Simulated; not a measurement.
Run report: LaGa$_{2}$Ni, single-point calculation (part 1 of 2)

- system: LaGa$_{2}$Ni (8 atoms in the cell)
- method: DFT PBE, scalar-relativistic, plane waves, PAW, spin-polarised

The structure derives from a Materials Project entry. Figures and captions count atoms from 1; the log counts them from 0 in places.

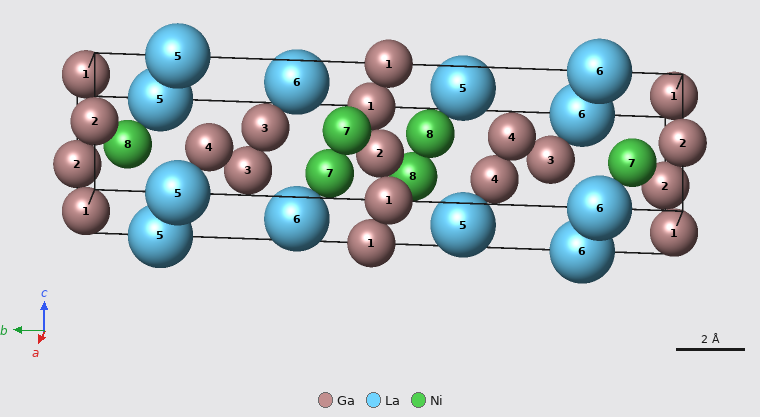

Figure 1. The structure as given in the input (spheres-only view of the cell 2 times as large as that of the calculation, set on its symmetry axes, seen at an oblique angle; atoms are numbered from 1 in the order of the input). An atom can appear more than once, as a periodic image.

### The input
```yaml
crystal:
  lattice:
    - [2.12452695, -8.7921806, 0.0]
    - [2.12452695, 8.7921806, 0.0]
    - [0.0, 0.0, 4.25736186]
  atoms:
    - { symbol: Ga, position: [0.5, 0.5, 0.0] }
    - { symbol: Ga, position: [0.0, 0.0, 0.5] }
    - { symbol: Ga, position: [0.29041412, 0.70958588, 0.5] }
    - { symbol: Ga, position: [0.70958588, 0.29041412, 0.5] }
    - { symbol: La, position: [0.14137, 0.85863, 0.0] }
    - { symbol: La, position: [0.85863, 0.14137, 0.0] }
    - { symbol: Ni, position: [0.42915902, 0.57084098, 0.5], spin: 0.8 }
    - { symbol: Ni, position: [0.57084098, 0.42915902, 0.5], spin: 0.8 }
basis:
  ecutwfc: 420
kpoints:
  mp_grid: { grid: [4, 4, 4] }
hamiltonian:
  xc: pbe
scf:
  occupations: { method: gaussian, width: 0.1 }
  lower_state_search: "off"
output:
  forces: true
  stress: true
  eigenvalues: true
  populations: true
magnetization:
  spin_polarized: true
```

Run on 8 threads of Arm Neoverse V2, 24 GiB of memory available, shared host.

Run as:
```bash
dft run input.yaml --threads 8 --pin off --max-ram 14336MiB --backend cpu --events-out ev --progress --plain --runs-dir out
```

### Output
```
basis.fft_grid_basis auto: the FFT boxes are laid along the combinations [[1, 1, 0], [0, 1, 0], [0, 0, 1]] of the cell's own vectors, 4.249, 9.045 and 4.257 Å long. The dense box has 30×64×30 points. Along the cell's own vectors, as sized, it would have 64×64×30, 2.13 times as many. Of the 8 symmetry operations that the crystal satisfies within crystal.symmetry.tolerance (time reversal apart; of a slab, those that keep its plane) the dense box along the cell's own vectors carries 8, and the one as laid loses 4 of those. basis.fft_grid_basis: typed keeps the cell's own vectors: state it where this run's energies or levels are differenced outside the engine with another run's, or held beside a run that keeps those vectors.
La: projections on atomic orbitals take those of the free atom [Kr 4d10] 4f0 5s2 5p6 5d1 6s2, of charge +0.00 (hamiltonian.pseudopotentials.projection_atoms); the dataset's partial waves leave at most 1.9e-5 of an orbital's norm unspanned inside its sphere
Engine: dft, aarch64-unknown-linux-gnu
Pseudopotentials: kind: paw
Pseudopotential: Ga, paw, valence charge 13, recommended cutoff 420 eV (normal), Ga.paw
Pseudopotential: La, paw, valence charge 11, recommended cutoff 420 eV (normal), La.paw
Pseudopotential: Ni, paw, valence charge 18, recommended cutoff 420 eV (normal), Ni.paw
Functional definition: PBE
  parameter kappa = 0.804
  parameter beta = 0.06672455060314922
  exchange = pbe_x(kappa = kappa, mu = beta*pi^2/3)
  correlation = pbe_c(beta = beta)
Crystal: 8 atoms, lattice volume = 159.048 Å³
Basis set: ecut = 420 eV, 3061 PW (Γ), FFT grids on a1+a2, a2, a3, exchange–correlation on 60×128×60 points (8 copies of the dense FFT grid, shifted against one another)
Bands: 67, of which v1, the nominal top of the filled ones, is band 55 counted from 1 (54 counted from 0)
Symmetry: 8 space group operations
Space group: Cmmm (ITA 65), of the structure as read, at distance tolerance 5.4e-5 Å
Magnetic group: BNS 65.481 (UNI 579), of the structure as read, at distance tolerance 5.4e-5 Å
k-points: 21 of 64
Non-local potential: Ga, projectors of the file, l = 0: 2, l = 1: 2, l = 2: 3, l = 3: 1
Non-local potential: La, projectors of the file, l = 0: 3, l = 1: 2, l = 2: 2, l = 3: 3
Non-local potential: Ni, projectors of the file, l = 0: 3, l = 1: 2, l = 2: 3, l = 3: 1
PAW form: soft (Blöchl's): semilocal exchange-correlation on the pseudo side does not see the compensation charge
PAW one-centre angular grid: Ga, 590 points (default); XC on 64 Gauss nodes
PAW one-centre angular grid: La, 590 points (default); XC on 64 Gauss nodes
PAW one-centre angular grid: Ni, 590 points (default); XC on 64 Gauss nodes
Initial density: superposition of atomic densities (chi_scale 0.1, normalization cell, long waves kept (reshape's long-wave potential 0.16 eV rms))
Starting moments: Σ|m| = 1.6 μB on 2 of 8 sites
Initial wavefunctions: pseudopotential atomic-orbital guess
Functional: x = pbe(κ = 0.804, μ = 0.2195149727645171), c = pbe(β = 0.06672455060314922)
SCF iter   1: F=—  HF=-39318.462942 eV  |F-HF|=—  |Δ(HF+E_count)|=         —  Δρ=4.12e-2 (↑4.12e-2 ↓2.57e-2)  dr2=9.93e0  dr2_m=7.70e-1  M=0.587 μB ∫|m|=0.816 μB  β_m=0.30  ethr=3.10e-3  ⟨swp⟩=5.8  Hψ=9594  notcnv=0
preconditioner: auto → Kerker (q_TF=auto, 2.566 Å⁻¹)  [metal: Δε(μ)=0.012 eV  Ē_g=10.126 eV  σ=0.100 eV  W_gap=0.07  n_scr=44 (ndim 8)  ℏωp=27.9 eV  f_vac=0.000  D(μ)=6.96/eV (n_scr^D=56)]
spin=Collinear: Kerker preconditioning applied to the charge; magnetization (m = ρ↑ − ρ↓) channel mixes plain (no charge-response kernel on spin).
SCF iter   2: F=—  HF=-39317.520753 eV  |F-HF|=—  |Δ(HF+E_count)|=   9.42e-1  Δρ=3.81e-2 (↑1.60e-2 ↓3.81e-2)  dr2=5.43e0  dr2_m=6.48e-1  M=0.534 μB ∫|m|=0.654 μB  β_m=0.30  ethr=3.10e-3  ⟨swp⟩=2.9  Hψ=5475  notcnv=0  defer=156
SCF iter   3: F=—  HF=-39317.185148 eV  |F-HF|=—  |Δ(HF+E_count)|=   3.36e-1  Δρ=2.90e-2 (↑2.90e-2 ↓1.18e-2)  dr2=3.95e0  dr2_m=2.92e-1  M=0.540 μB ∫|m|=0.708 μB  β_m=0.30  ethr=3.10e-3  ⟨swp⟩=2.6  Hψ=3601  notcnv=0  defer=156
SCF iter   4: F=—  HF=-39316.653402 eV  |F-HF|=—  |Δ(HF+E_count)|=   5.32e-1  Δρ=1.74e-2 (↑1.14e-2 ↓1.74e-2)  dr2=3.41e-1  dr2_m=2.71e-1  M=0.388 μB ∫|m|=0.541 μB  β_m=0.30  ethr=3.10e-3  ⟨swp⟩=3.1  Hψ=4767  notcnv=0  defer=201
SCF iter   5: F=—  HF=-39316.593040 eV  |F-HF|=—  |Δ(HF+E_count)|=   6.04e-2  Δρ=1.29e-2 (↑1.29e-2 ↓9.05e-3)  dr2=4.05e-2  dr2_m=1.70e-1  M=0.351 μB ∫|m|=0.490 μB  β_m=0.30  ethr=3.10e-4  ⟨swp⟩=2.9  Hψ=4890  notcnv=0  defer=201
SCF iter   6: F=—  HF=-39316.609325 eV  |F-HF|=—  |Δ(HF+E_count)|=   1.63e-2  Δρ=1.03e-2 (↑1.03e-2 ↓7.62e-3)  dr2=2.09e-2  dr2_m=1.16e-1  M=0.316 μB ∫|m|=0.437 μB  β_m=0.30  ethr=3.68e-5  ⟨swp⟩=2.1  Hψ=5118  notcnv=0  defer=198
SCF iter   7: F=—  HF=-39316.616745 eV  |F-HF|=—  |Δ(HF+E_count)|=   7.42e-3  Δρ=8.85e-3 (↑8.85e-3 ↓5.80e-3)  dr2=1.88e-2  dr2_m=7.79e-2  M=0.289 μB ∫|m|=0.394 μB  β_m=0.30  ethr=1.90e-5  ⟨swp⟩=2.7  Hψ=4926  notcnv=0  defer=198
SCF iter   8: F=—  HF=-39316.619494 eV  |F-HF|=—  |Δ(HF+E_count)|=   2.75e-3  Δρ=6.28e-3 (↑6.07e-3 ↓6.28e-3)  dr2=2.67e-4  dr2_m=5.55e-2  M=0.262 μB ∫|m|=0.350 μB  β_m=0.30  ethr=1.71e-5  ⟨swp⟩=1.5  Hψ=2904  notcnv=0  defer=198
SCF iter   9: F=—  HF=-39316.623300 eV  |F-HF|=—  |Δ(HF+E_count)|=   3.81e-3  Δρ=5.82e-3 (↑4.54e-3 ↓5.82e-3)  dr2=2.48e-3  dr2_m=3.91e-2  M=0.237 μB ∫|m|=0.313 μB  β_m=0.30  ethr=2.42e-7  ⟨swp⟩=2.5  Hψ=5190  notcnv=0  defer=198
Mixer restart at iter 9: flushing history
spin-set hold released at iteration 9 (site moments contracting): the magnetisation degrees of freedom join the quasi-Newton model from the next iteration; the mixer history was flushed
SCF iter  10: F=—  HF=-39316.625647 eV  |F-HF|=—  |Δ(HF+E_count)|=   2.35e-3  Δρ=4.58e-3 (↑4.58e-3 ↓4.06e-3)  dr2=4.04e-4  dr2_m=2.71e-2  M=0.216 μB ∫|m|=0.282 μB  β_m=0.65  ethr=2.42e-7  ⟨swp⟩=2.4  Hψ=4211  notcnv=0  defer=198
SCF iter  11: F=—  HF=-39316.651512 eV  |F-HF|=—  |Δ(HF+E_count)|=   2.59e-2  Δρ=9.38e-3 (↑5.72e-3 ↓9.38e-3)  dr2=2.96e-1  dr2_m=4.96e-3  M=0.143 μB ∫|m|=0.172 μB  β_m=0.14  ethr=2.42e-7  ⟨swp⟩=3.7  Hψ=7685  notcnv=0  defer=198  recentre
SCF iter  12: F=—  HF=-39316.628396 eV  |F-HF|=—  |Δ(HF+E_count)|=   2.31e-2  Δρ=3.23e-3 (↑3.23e-3 ↓2.88e-3)  dr2=2.21e-4  dr2_m=1.36e-2  M=0.178 μB ∫|m|=0.227 μB  β_m=0.39  ethr=2.42e-7  ⟨swp⟩=3.9  Hψ=8033  notcnv=0  defer=195
SCF iter  13: F=—  HF=-39316.631395 eV  |F-HF|=—  |Δ(HF+E_count)|=   3.00e-3  Δρ=3.91e-4 (↑3.91e-4 ↓3.06e-4)  dr2=5.97e-4  dr2_m=2.95e-5  M=0.078 μB ∫|m|=0.086 μB  β_m=0.57  ethr=2.01e-7  ⟨swp⟩=3.0  Hψ=5857  notcnv=0  defer=193
SCF iter  14: F=—  HF=-39316.631480 eV  |F-HF|=—  |Δ(HF+E_count)|=   8.41e-5  Δρ=2.56e-4 (↑2.56e-4 ↓1.83e-4)  dr2=2.29e-4  dr2_m=1.59e-5  M=0.065 μB ∫|m|=0.070 μB  β_m=0.78  ethr=2.01e-7  ⟨swp⟩=2.0  Hψ=3394  notcnv=0  defer=193
SCF iter  15: F=—  HF=-39316.631555 eV  |F-HF|=—  |Δ(HF+E_count)|=   7.52e-5  Δρ=1.08e-4 (↑7.45e-5 ↓1.08e-4)  dr2=2.34e-5  dr2_m=5.82e-6  M=0.042 μB ∫|m|=0.044 μB  β_m=0.89  ethr=2.01e-7  ⟨swp⟩=2.0  Hψ=3639  notcnv=0  defer=193
SCF iter  16: F=—  HF=-39316.631597 eV  |F-HF|=—  |Δ(HF+E_count)|=   4.23e-5  Δρ=5.78e-5 (↑3.96e-5 ↓5.78e-5)  dr2=4.23e-6  dr2_m=2.11e-6  M=0.024 μB ∫|m|=0.025 μB  β_m=0.75  ethr=2.13e-8  ⟨swp⟩=2.1  Hψ=4947  notcnv=0  defer=193
SCF iter  17: F=—  HF=-39316.631610 eV  |F-HF|=—  |Δ(HF+E_count)|=   1.34e-5  Δρ=3.15e-5 (↑3.15e-5 ↓2.84e-5)  dr2=3.39e-6  dr2_m=3.37e-7  M=0.010 μB ∫|m|=0.010 μB  β_m=0.88  ethr=3.85e-9  ⟨swp⟩=3.0  Hψ=4914  notcnv=0  defer=193
SCF iter  18: F=—  HF=-39316.631613 eV  |F-HF|=—  |Δ(HF+E_count)|=   2.74e-6  Δρ=2.85e-5 (↑2.11e-5 ↓2.85e-5)  dr2=2.97e-6  dr2_m=7.40e-8  M=0.004 μB ∫|m|=0.004 μB  β_m=0.94  ethr=3.08e-9  ⟨swp⟩=2.1  Hψ=4531  notcnv=0  defer=193
SCF iter  19: F=—  HF=-39316.631614 eV  |F-HF|=—  |Δ(HF+E_count)|=   3.04e-7  Δρ=5.81e-6 (↑5.81e-6 ↓3.85e-6)  dr2=1.35e-7  dr2_m=4.68e-9  M=0.001 μB ∫|m|=0.001 μB  β_m=0.84  ethr=2.70e-9  ⟨swp⟩=2.0  Hψ=3463  notcnv=0  defer=193
iter 20 did not close the SCF: its close was put off for a magnetic moment that had not settled (scf_convergence_deferred on its scf_iter line)
SCF iter  20: F=-39316.631613 eV  HF=-39316.631614 eV  |F-HF|=5.20e-8  |Δ(HF+E_count)|=   1.91e-8  Δρ=3.07e-6 (↑3.07e-6 ↓3.05e-6)  dr2=5.63e-8  dr2_m=3.04e-10  M=0.000 μB ∫|m|=0.000 μB  β_m=0.92  ethr=9.09e-11  ⟨swp⟩=13.1  Hψ=14146  notcnv=0
SCF iter  21: F=-39316.631614 eV  HF=-39316.631614 eV  |F-HF|=7.23e-9  |Δ(HF+E_count)|=  7.06e-10  Δρ=1.03e-6 (↑8.89e-7 ↓1.03e-6)  dr2=6.38e-9  dr2_m=1.76e-11  M=-0.000 μB ∫|m|=0.000 μB  ethr=5.12e-11  ⟨swp⟩=2.0  Hψ=8322  notcnv=0
WARN: the starting moments were not kept: the SCF closed with an absolute magnetisation of 4.6e-5 μB, where they sum to 1.6 μB in size (2 sites). That is at most 0.1 of that sum. Measured as dr2_m measures the in/out step, that magnetisation stands 8.3e-11 eV from none, at or under the dr2_threshold of 1.0e-7 eV: it is no larger than a step whose dr2_m would equal this threshold. The system may hold no moment; this SCF shows only that its start led to no more than that. To try another start: raise the starting moments (crystal.atoms[].spin, magnetization.per_species, magnetization.initial_magnetization, or on a non-collinear deck that types none of these the spinor_matrix: blocks that start its atoms; where the total moment is fixed, keep their sum and leave initial_magnetization as it is; typed ones take the place of any that the run laid by itself, positive ones on a crystal's lanthanoids without a Hubbard term where scf.initial_density.shell_occupations: [] is typed) or, if the notice of its spin-set hold's release reads "site moments contracting" or "site moments show no strong build", lengthen the hold (scf.mixing.spin_hold: { on: { confirm: 4 } }). Each may lead to a state that holds a moment. A second SCF, from the converged charge density, with the starting moments and any scf.initial_density.shell_occupations laid on it anew, would have followed, and was not run: the deck does not ask for one (magnetization.retry_lost_moments is false, the default). To let it run, set magnetization.retry_lost_moments: true and run the deck again, where that key's refused combinations let it; where memory then withholds it, that run's warning says so.
SCF 1 converged in 21 iterations: F = -39316.631614 eV  dr2 = 6.38e-9
  greatest PAW one-centre occupation: 1.001 electrons in one spin orbital (limit 2), on the Ni atom at site 7 (counted from 0), in its partial waves of l = 1
```

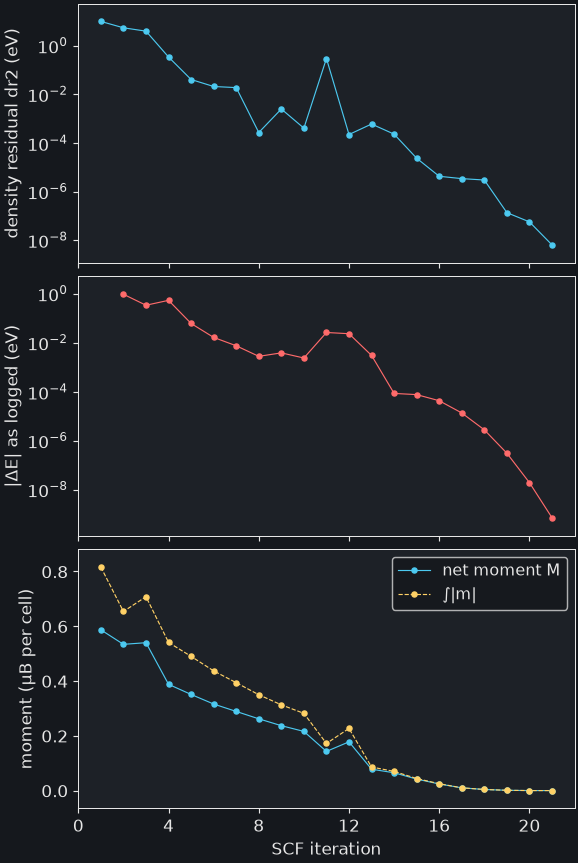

Figure 2. Convergence of the self-consistent field: density residual dr2, size of the energy change and magnetic moment against the SCF iteration. The residual falls unevenly and jumps up by a factor of two or more 3 times on the way down. The net moment goes from 0.6 to 0.0 μB per cell, and ∫|m| falls to zero.

The PBE single point behind this (8 atoms in its input) took 11 s on 8 threads of Arm Neoverse V2. The machine was shared, so the time is rough. The program was a development build.
